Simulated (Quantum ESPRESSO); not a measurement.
# The crystal structure of CdTe

CdTe in the cubic space group F4̄3m; a = 6.526 Å. The picture shows the structure after relaxing cell and atoms with vdW-DF in Quantum ESPRESSO.

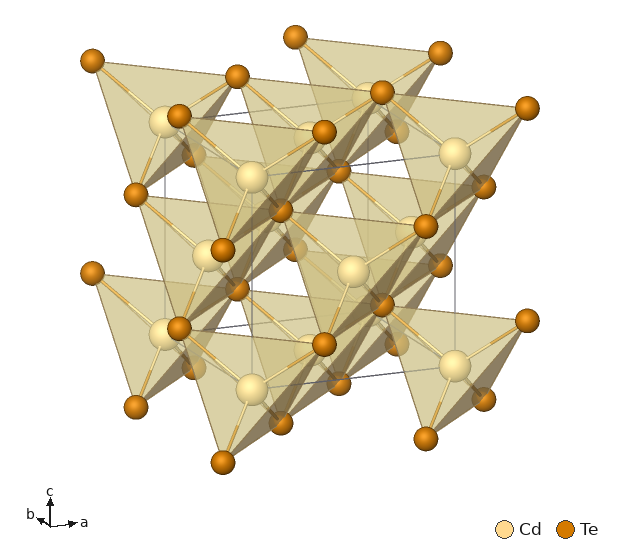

The Cd atoms sit inside the shaded polyhedra. Thin lines mark the conventional cell. Atoms beyond the cell are drawn where they complete the neighbours of those inside.

Each Cd has four Te neighbours, 2.83 Å away, at the corners of a regular tetrahedron. The CdTe₄ tetrahedra share corners with one another. Each Te is bound to four Cd. The bonds link all atoms into one three-dimensional net.

With 4 formula units in a cell of 278.0 Å³ the density is 5.74 g/cm³.

Run time: 54 s on 8 MPI ranks of Arm Neoverse V1, shared host (Quantum ESPRESSO's pw.x, cell relaxation, vdW-DF-cx, CdTe, 2 atoms, k-mesh 6×6×6, cutoff 612.3 eV).

[This study's Quantum ESPRESSO runs used version 7.5.]
